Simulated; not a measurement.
# Gd₂SeO₂: which moments are parallel?

Gd₂SeO₂ in the trigonal space group P3̄m1. Collinear spins, PBEsol+U. Red arrows stand for moments up, blue ones for moments down; the arrows' direction in space is only a way to draw them. Other atoms are drawn small. Thin lines mark a cell that repeats in the calculation.

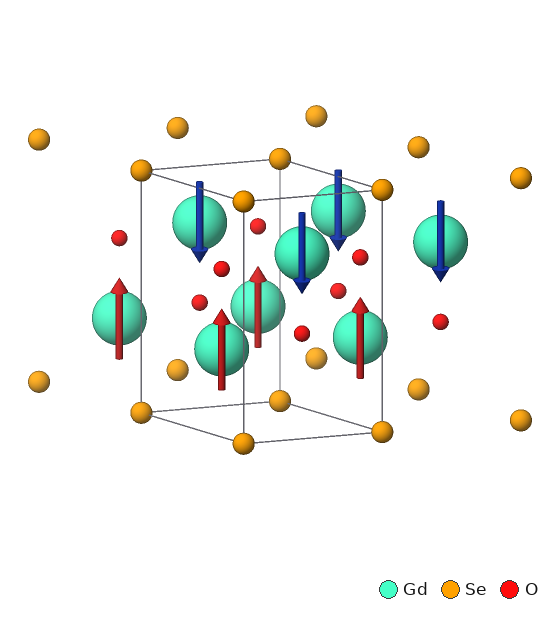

The Gd atoms carry 6.84 μB each, as the program attributes them to the atoms. Counted once each, as many moments point up as down, so the order is antiferromagnetic; the picture shows some atoms more than once. Seen from any one Gd atom, all three Gd at 3.65 Å are antiparallel; all six Gd at 3.87 Å are parallel; all three Gd at 4.56 Å are antiparallel. Whether this order is the lowest in energy takes runs of other orders to tell.

Run time: 8.3 s on 4 threads of Arm Neoverse V2, shared host (SCF, PBEsol+U, spin-polarised, Gd2SeO2, 5 atoms, k-mesh 8×8×4, cutoff 420 eV).
